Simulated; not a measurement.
# LiF (Fm-3m): Lu_Li, q = +2, part 2 of 2

How does the lattice of LiF (Fm-3m) respond to Lu_Li at charge +2, and which states lie at the filling edge? The model is a cell of 54 host atoms with 1 Li taken out and 1 Lu put in.

Plane-wave PAW DFT, PBEsol; relaxation and single points of a defect supercell at fixed charge in a uniform background.

So far: The starting structure; Geometry, PBEsol.

## (3) Single point

Level of this step: plane-wave PAW DFT, PBEsol; single point of a charged defect supercell on the structure relaxed with PBEsol; PAW set soft_1.

Defect states can disperse in a cell of this size, so the energy is taken again at a 2×2×2 shifted mesh, on the relaxed structure. This run also reports how far each state near the gap is spread.

The sampling is now a 2×2×2 shifted mesh.

Input file qp2.point/input.yaml:

```yaml
crystal:
  checkpoint: "../qp2.relax.run"
  host: checkpoint
total_charge: 2
basis:
  ecutwfc: 420
  xc_grid: 2
hamiltonian:
  xc: pbesol
  pseudopotentials: { kind: paw, paw: { folder: soft_1 }, xc_functional: pbe }
kpoints:
  mp_grid: { grid: [2, 2, 2], shift: [0.5, 0.5, 0.5] }
scf:
  occupations: { method: fermi_dirac, width: 0.01 }
  max_iter: 60
output:
  forces: true
  eigenvalues: true
  charged_corrections:
    epsilon: 2.09
    static_epsilon: 9.46
    defect_position: [0.666667, 0.666667, 0.333333]
  eigenstates: { localisation: true }
  populations: true
  band_densities: [{ bands: [v1, v1] }, { bands: [c1, c1] }]
  write_density: true
  write_potential: true
  volumetric_format: npy
  elf: true
checkpoint:
  read: "../qp2.relax.run"
  write: "../qp2.point.run"
  compress: false
  write_wavefunctions: false
  write_every: 100000
```

Launch:

```sh
$ dft run input.yaml --threads 4 --pin off --max-ram 7536MiB --backend cpu --events-out ev --progress --plain --runs-dir out
```

Numbers of over 12 decimals in the logs are rounded to 6 here.

The program printed:

```text
[...]
crystal.checkpoint: the structure is that of <dir>, a `relax` run, at its step 5: its result, under pbesol at a charge of 2 e; 54 atoms read, 0 with a starting moment; crystal.structure_sha256 for this input is
Lu: projections on atomic orbitals take those of the free atom [Kr 4d10] 4f14 5s2 5p6 5d1 6s2, of charge +0.00 (hamiltonian.pseudopotentials.projection_atoms); the dataset's partial waves leave at most 4.6e-5 of an orbital's norm unspanned inside its sphere
[...]
Crystal: 54 atoms, lattice volume = 434.138 Å³
Basis set: ecut = 420 eV, 8441 PW (Γ), exchange–correlation on 120×120×120 points (8 copies of the dense FFT grid, shifted against one another)
Bands: 199, of which v1, the nominal top of the filled ones, is band 145 counted from 1 (144 counted from 0)
Symmetry: 1 space group operations
[...]
k-points: 4 of 8 (time reversal used)
[...]
Stability of the state it starts from, as read at its close in the unpolarized treatment: not read negative (Ritz values of 1 − χ₀K, real part plus size of imaginary part, from 1.1 to 1.2, by its mixing steps under no symmetry)
[...]
iter 1 solved again at ethr=6.28e-7 eV; its pass at ethr=3.10e-3 eV (dr2=1.82e-3 eV) is discarded
[...]
SCF iter   6: F=-41599.339322 eV  HF=-41599.339322 eV  |F-HF|=4.06e-8  |Δ(HF+E_count)|=   3.82e-7  Δρ=5.16e-6  dr2=6.21e-8  ethr=3.45e-11  ⟨swp⟩=11.8  Hψ=5353  notcnv=0
SCF 1 converged in 6 iterations: F = -41599.339322 eV  dr2 = 6.21e-8
[...]
SCF converged after 6 iterations
Free energy (F): -41599.339322 eV
[...]
Internal energy: -41599.339322 eV  (E = F + TS)
E sigma→0 (E₀):  -41599.339322 eV
Fermi energy:    6.113798 eV
[...]
--- Forces (eV/Å), atoms counted from 1 ---
  atom   1  Li    -0.00091021    -0.00064171    -0.00543472
  atom   2  F     -0.00396627    -0.00430802     0.00019010
  [... 25 atoms left out ...]
  atom  28  F     -0.00393344    -0.00415856    -0.01814850
  [... 3 atoms left out ...]
  atom  32  F     -0.00338854    -0.01747318    -0.00417517
  atom  33  Li     0.00129843     0.00483538     0.00422598
  atom  34  F      0.01809719     0.00457007     0.00478812
  [... 2 atoms left out ...]
  atom  37  Li     0.00075487     0.00222458    -0.00207871
  [... 6 atoms left out ...]
  atom  44  F     -0.01903307    -0.00479900    -0.00436741
  [... 1 atom left out ...]
  atom  46  F      0.00451560     0.01857696     0.00419133
  [... 2 atoms left out ...]
  atom  49  Li     0.00662975     0.00462742     0.00120637
  atom  50  F      0.00504358     0.00409434     0.01838418
  atom  51  Lu    -0.00001427    -0.00131902    -0.00012185
  [... 3 atoms left out ...]
  max |Σ_I F_I| component: 1.36e-5 eV/Å
--- Charged-cell corrections in eV (Makov–Payne, q = +2.000 e, ε = 2.090 of the electrons, 9.460 with the ions) ---
[...]
E_corr1          = +5.256127  (monopole, q²α_M/2εL)
  F Makov-Payne    = n/a  (the rows are of the electrons' constant alone; dft place-levels tells what screens the charge)
[...]
--- Band table (eV) ---
[...]
[... further k-points left out ...]
--- Löwdin populations: 54 sites ---
  site symbol       q [e]
     0     Li      2.2121
     1      F      7.7157
  [... 25 atoms left out ...]
    27      F      7.5281
  [... 3 atoms left out ...]
    31      F      7.5282
    32     Li      2.2042
    33      F      7.5281
  [... 2 atoms left out ...]
    36     Li      2.2042
  [... 6 atoms left out ...]
    43      F      7.5282
  [... 1 atom left out ...]
    45      F      7.5282
  [... 2 atoms left out ...]
    48     Li      2.2042
    49      F      7.5282
    50     Lu     23.9683
  [... 3 atoms left out ...]
  spilling = 0.005162 (of n_electrons = 290.000000)
--- Band densities, each state counted as filled ---
  window                                       electrons  max residual (eV)  cut levels
  bands: [v1, v1]                               2.000000            9.6e-10           1
  bands: [c1, c1]                               2.000000             2.9e-4           0
```

It took 29 s on 4 threads of Arm Neoverse V1, shared host; peak memory 1.9 GiB.

Under PBEsol at a 2×2×2 shifted mesh the largest force component on this structure is 0.02 eV/Å.

States next to the filling edge at the first k-point, on the run's own zero (eigenstates.tsv). The participation number counts the atoms that a state is spread over, of 54; bands count from 0.

```
spin  band  energy (eV)  occupation  participation  largest share on  share
both   139        1.856        2.00           15.2                F2   0.12
both   140        1.894        2.00           12.2              Lu51   0.15
both   141        1.894        2.00           12.2              Lu51   0.15
both   142        1.924        2.00            2.0              Lu51   0.71
both   143        2.010        2.00            5.9              Lu51   0.39
both   144        2.010        2.00            5.9              Lu51   0.39
both   145       10.234        0.00            3.1              Lu51   0.55
both   146       10.256        0.00            3.0              Lu51   0.55
both   147       10.257        0.00            3.0              Lu51   0.55
both   148       10.575        0.00           30.0              Lu51   0.08
both   149       12.152        0.00           51.4                F6   0.02
```

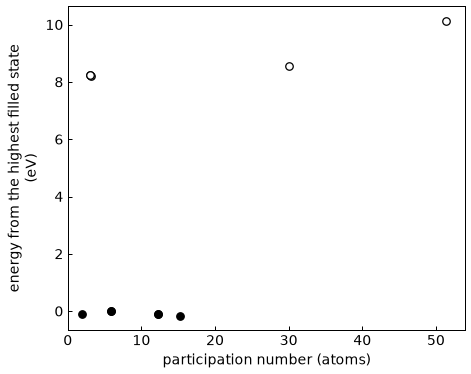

States next to the filling edge at the first k-point: energy against spread. Filled marks are occupied, open marks empty.

Under PBEsol at the first k-point of a 2×2×2 shifted mesh, the highest filled state is spread over 6 of 54 atoms, and the lowest empty one, 8.22 eV above it, is spread over 3 of 54 atoms.

Löwdin populations of the atoms near the centre, and their excess over far atoms of the same element, which can also hold differences between inequivalent host sites (the log counts sites from 0):

```
atom  distance from the centre (Å)  electrons  excess
Lu51                          0.01     23.968       -
 F32                          2.08      7.528  -0.188
 F44                          2.09      7.528  -0.188
 F28                          2.09      7.528  -0.188
 F50                          2.09      7.528  -0.188
 F34                          2.09      7.528  -0.188
 F46                          2.10      7.528  -0.188
Li37                          3.00      2.204  -0.009
```

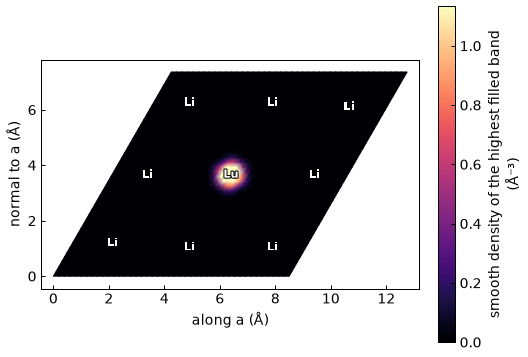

Smooth density of the highest filled band in the ac plane at fractional y = 0.667, through the centre, with atoms of Li and Lu within 0.45 Å of it.

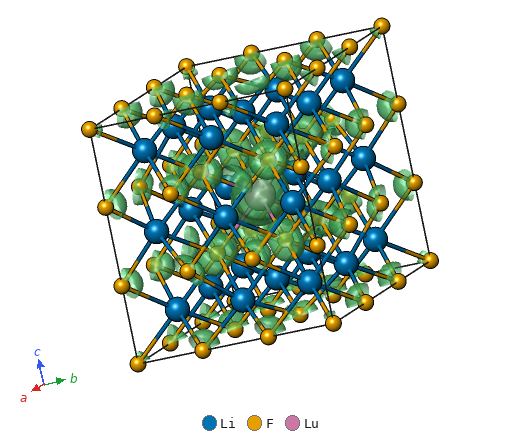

Surface of smooth density of the highest filled band = 0.025 Å⁻³, which holds about 70 % of the integral of its size. Bonds to atoms that aren't drawn are left out.

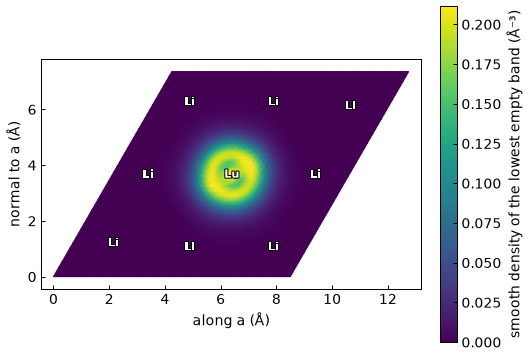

Smooth density of the lowest empty band in the ac plane at fractional y = 0.667, through the centre, with atoms of Li and Lu within 0.45 Å of it.

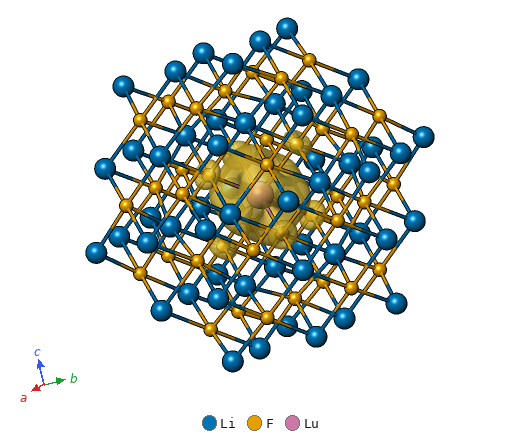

Surface of smooth density of the lowest empty band = 0.04 Å⁻³, which holds about 70 % of the integral of its size. Atoms within 5.5 Å of the centre are drawn.

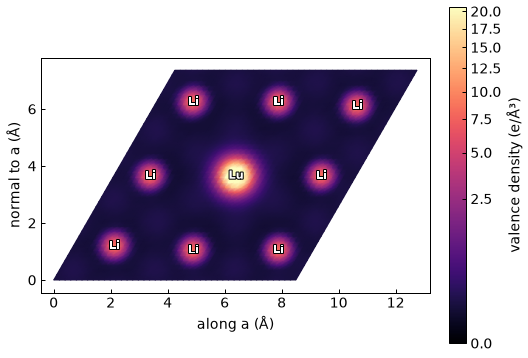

Valence density in the ac plane at fractional y = 0.667, through the centre, with atoms of Li and Lu within 0.45 Å of it. It is the smooth field of the valence electrons, not physical close to the nuclei. The colour scale is stretched toward low values.

From the caveats of place-levels on the PBEsol run of this state at a 2×2×2 shifted mesh, each cut to its opening words:

- charge +2: it parts from the run at its places by a charge that spreads by about 1.6 Å along one vector (1.2 Å or more is wide), by its potential at epsilon 2.09, taken [...]
- charge +2: its alignment with the host at atomic sites is doubtful: the cell is too small to show whether the defect's potential has decayed: take a larger one

## (4) Outcome

```yaml
charge: +2
total_moment: none, the run has no spin polarisation
energy_gained_in_the_first_finished_relaxation_of_this_state_as_set_up: 2.40 eV, from the randomly displaced start
largest_displacement_from_the_ideal_sites: 0.17 Å
neighbours_of_lu51: F 2.09, F 2.09, F 2.09, F 2.09, F 2.09, F 2.09 Å
move_of_lu51_off_its_site: 0.00 Å
highest_filled_state_at_the_first_k_point: spread over 6 of 54 atoms
lowest_empty_state_at_the_first_k_point: 8.22 eV above it, spread over 3 of 54 atoms
```

At charge +2 the cell relaxes by 2.40 eV from its start (a figure that depends in part on that start) in its first finished relaxation; after the last one (PBEsol) atoms stand up to 0.17 Å from the ideal sites; at the first k-point the highest filled state is spread over 6 of 54 atoms and the lowest empty one lies 8.22 eV above it. place-levels (PBEsol) holds charge +2 at 0 μB, and puts (+2/+1) at 6.95 eV above the valence top, with a gap of 9.06 eV. The energy fell by 2.399 eV from the randomly displaced start; against the sites as typed, Li53 ends farthest off, by 0.17 Å, once the mean shift is taken out. Against a neutral run at the same places, place-levels reads the difference in charge as wide (1.61 Å where it is widest against the cell, wide from 1.20 Å); the carrier so read can be that of either run. Keep in mind: the images are only 8.5 Å apart; PBEsol makes the gap too small and tends to spread out bound carriers; spin–orbit coupling, which can matter with heavy atoms, is left out.

[Logs are printed without paths, hosts, clocks, repeated set-up lines and the standing remarks that a program may print on its own settings, such as how far it seeks lower states.]

[Hosts, paths, dates, database ids (printed as entryN), source tags and the programs' standing remarks are cut or masked in the printed files.]

[A defect's name tells the site on which it was built; relaxed atoms can leave that site.]

[For some hosts the program warned that the k-mesh of the response run may be too coarse for force constants and the static dielectric constant; such warnings are not shown here.]
